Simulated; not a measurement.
**Energy of KZnF3 along a strain of the cell**

System: KZnF3 (5 atoms in the cell).
Method: DFT r2SCAN, scalar-relativistic, plane waves, PAW, no spin polarisation.

The 5 runs differ only in the geometry, by a strain of the cell at fixed fractional positions. Against run 3, the strain is εxx = η and εyy = η. The structure derives from an entry of the Crystallography Open Database.

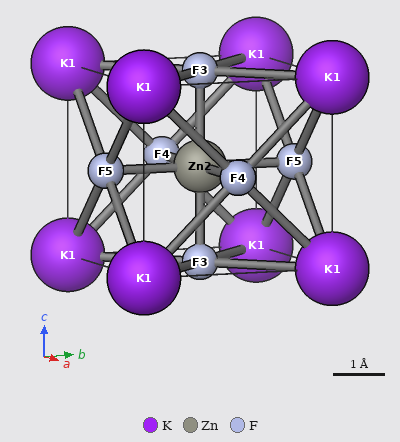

Figure 1. The structure of run 3 (ball-and-stick view of the cell of the calculation, seen slightly off an axis; atoms are numbered from 1 in the order of the input). An atom can appear more than once, as a periodic image.

**Input of run 3**
```yaml
crystal:
  lattice:
    - [4.05, 0.0, 0.0]
    - [0.0, 4.05, 0.0]
    - [0.0, 0.0, 3.8475]
  atoms:
    - { symbol: K, position: [0.0, 0.0, 0.0] }
    - { symbol: Zn, position: [0.5, 0.5, 0.5] }
    - { symbol: F, position: [0.5, 0.5, 0.0] }
    - { symbol: F, position: [0.0, 0.5, 0.5] }
    - { symbol: F, position: [0.5, 0.0, 0.5] }
basis:
  ecutwfc: 500
kpoints:
  mp_grid: { grid: [6, 6, 6] }
hamiltonian:
  xc: r2scan
scf:
  occupations: { method: gaussian, width: 0.05 }
output:
  forces: true
  stress: true
  eigenvalues: true
```

Command:
```bash
dft run input.yaml --threads 1 --pin off --max-ram 2560MiB --backend cpu --events-out ev --progress --plain --runs-dir out
```

Lattice vectors (Å) and fractional positions of run 3:
```
   4.050000    0.000000    0.000000
   0.000000    4.050000    0.000000
   0.000000    0.000000    3.847500
K   0.000000  0.000000  0.000000
Zn  0.500000  0.500000  0.500000
F   0.500000  0.500000  0.000000
F   0.000000  0.500000  0.500000
F   0.500000  0.000000  0.500000
```

Run 2 differs from it as follows:
```diff
-    - [4.05, 0.0, 0.0]
-    - [0.0, 4.05, 0.0]
+    - [3.94875, 0.0, 0.0]
+    - [0.0, 3.94875, 0.0]
```

**Results, with one run withheld**

| run | strain parameter η (%) | free energy per atom, from the lowest run given (meV) | pressure (GPa) | gap on the mesh (eV) |
| --- | --- | --- | --- | --- |
| 1 | −5.0000 | 76.18 | 18.19 | 5.08 |
| 2 | −2.5000 | ? | ? | ? |
| 3 | 0.0000 | 1.50 | 4.98 | 4.61 |
| 4 | 2.5000 | 0.00 | 0.64 | 4.43 |
| 5 | 5.0000 | 15.36 | −2.64 | 4.29 |

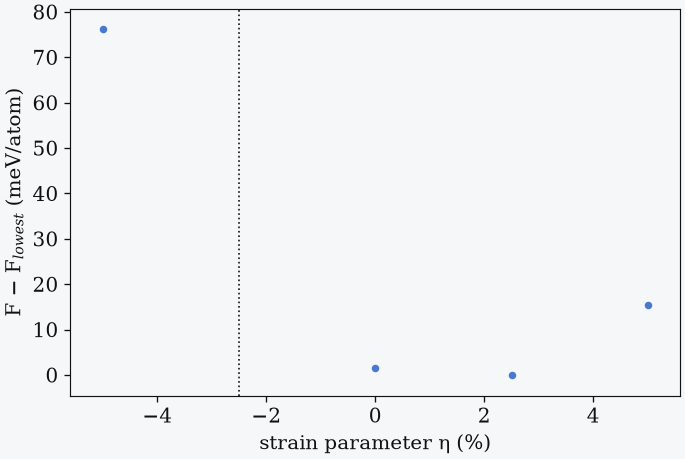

Figure 2. Free energy per atom of the runs given; the dotted line marks run 2.

What should run 2 give?

A quadratic polynomial in the coordinate, fitted to the 4 runs given, misses them by at most 1.53 meV per atom. With x = η − 0.6250, it reads F = −0.42565 − 3.8397 x + 1.7324 x² (meV per atom). At run 2 it gives 28.49 meV per atom, and the run itself gives 24.77. The fit has its minimum at η = 1.7332 %. The fit misses that run by 3.72 meV per atom. The gap on the mesh goes, without turning, from 5.08 eV in run 1 to 4.29 eV in run 5; run 2 has 4.82 eV. These are gaps of this functional on this mesh, which can miss the band edges; they aren't the measured gap.

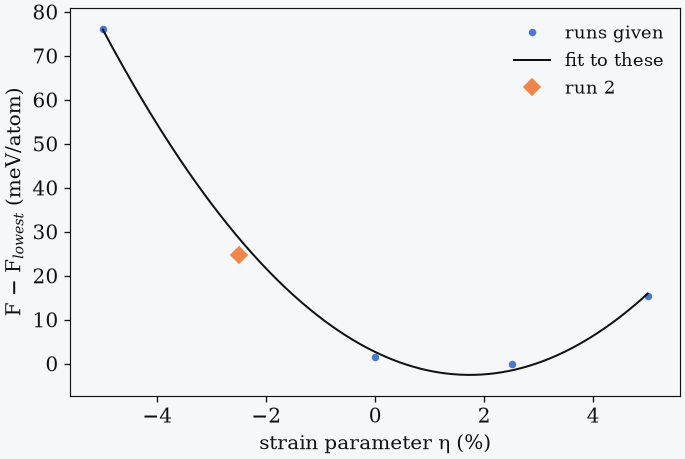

Figure 3. The fit and the withheld run.

**Output, shortened to warnings, some set-up lines, iterations and results (run 2)**
```
Basis set: ecut = 500 eV, 1519 PW (Γ), exchange–correlation on 120×120×120 points (64 copies of the dense FFT grid, shifted against one another)
Symmetry: 16 space group operations
k-points: 40 of 216
Initial density: superposition of atomic densities (neutral atoms: chi_scale 0, normalization atom), corrected by the library's trained network
[...]
SCF iter   1: F=—  HF=-7302.640743 eV  |F-HF|=—  |Δ(HF+E_count)|=         —  Δρ=1.38e-2  dr2=6.06e-2  dr2_τ=9.88e-2  ethr=1.77e-3  ⟨swp⟩=6.4  Hψ=5267  notcnv=0
SCF iter   2: F=—  HF=-7302.696937 eV  |F-HF|=—  |Δ(HF+E_count)|=   5.62e-2  Δρ=4.23e-3  dr2=6.37e-3  dr2_τ=8.51e-4  ethr=1.44e-4  ⟨swp⟩=2.0  Hψ=2205  notcnv=0  defer=40
SCF iter   3: F=—  HF=-7302.695917 eV  |F-HF|=—  |Δ(HF+E_count)|=   1.02e-3  Δρ=3.14e-3  dr2=2.51e-3  dr2_τ=1.85e-4  ethr=1.52e-5  ⟨swp⟩=2.0  Hψ=1669  notcnv=0
SCF iter   4: F=—  HF=-7302.695380 eV  |F-HF|=—  |Δ(HF+E_count)|=   5.36e-4  Δρ=4.25e-4  dr2=1.09e-4  dr2_τ=1.99e-5  ethr=5.97e-6  ⟨swp⟩=2.0  Hψ=1395  notcnv=0
SCF iter   5: F=—  HF=-7302.695357 eV  |F-HF|=—  |Δ(HF+E_count)|=   2.39e-5  Δρ=1.80e-4  dr2=1.00e-5  dr2_τ=1.79e-6  ethr=2.59e-7  ⟨swp⟩=2.1  Hψ=1678  notcnv=0
SCF iter   6: F=—  HF=-7302.695364 eV  |F-HF|=—  |Δ(HF+E_count)|=   7.90e-6  Δρ=3.88e-5  dr2=8.76e-7  dr2_τ=1.14e-7  ethr=2.39e-8  ⟨swp⟩=2.0  Hψ=1682  notcnv=0
SCF iter   7: F=-7302.695364 eV  HF=-7302.695364 eV  |F-HF|=2.07e-8  |Δ(HF+E_count)|=   2.99e-8  Δρ=1.37e-5  dr2=5.83e-8  dr2_τ=6.80e-9  ethr=2.38e-10  ⟨swp⟩=5.7  Hψ=4402  …
SCF 1 converged in 7 iterations: F = -7302.695364 eV  dr2 = 5.83e-8
SCF converged after 7 iterations
Free energy (F): -7302.695364 eV
Harris-Foulkes:  -7302.695364 eV  (|F-HF|=2.07e-8)
Internal energy: -7302.695364 eV  (E = F + TS)
E sigma→0 (E₀):  -7302.695364 eV
Fermi energy:    7.923477 eV
--- Per-component energies (eV) ---
  E_band       = -136.520132
  E_kinetic    = 1015.582997
  E_local      = -3911.535262  (includes V_loc(G=0)·N_el)
  E_nonlocal   = 861.700452
  E_hartree    = 1554.685531
  E_xc         = -496.833854
  E_vxc        = -589.425749  (∫ρ·V_xc dr)
  E_paw        = -3257.698224  (= ΣΔE_a)
  E_vpaw       = -661.198662  (= ΣTr[D̂ρ^β])
  E_aug_tail   = 0.002967  (compensation charges beyond the density's cutoff)
  E_vtau       = 38.983225  (kinetic-family band-sum trace: ∫τ·v_τ [+ j·A + Jᵃ·Aᵃ] dr)
  E_ewald      = -3068.126993
  E_core_change = -0.472978  (= ΣΔE_core)
  E_smearing   = -0.000000  (= −TS)
  E_closure    = -0.000000  (closes the sum)
  Σ components = -7302.695364   (vs F -7302.695364, Δ=0.00e0)
--- Forces (eV/Å), atoms counted from 1 ---
  atom   1  K     -0.00000000     0.00000000     0.00000000
  atom   2  Zn     0.00000000     0.00000000     0.00000000
  atom   3  F     -0.00000000    -0.00000000     0.00000000
  atom   4  F      0.00000000    -0.00000000     0.00000000
  atom   5  F      0.00000000     0.00000000     0.00000000
  max |Σ_I F_I| component: 6.31e-29 eV/Å
--- Stress (GPa, compression-positive) ---
        9.410340       0.000000       0.000000
        0.000000       9.410340       0.000000
        0.000000       0.000000      13.229623
  P = ⅓ Tr σ = 10.6834 GPa (106.834 kbar)
```

Timing: 5 timed runs behind this (r2SCAN single point; inputs of 5 atoms) took 6.3 to 14 s of wall time each (median 12 s), on one thread of Arm Neoverse V1. The hosts were shared, and the program was a development build.
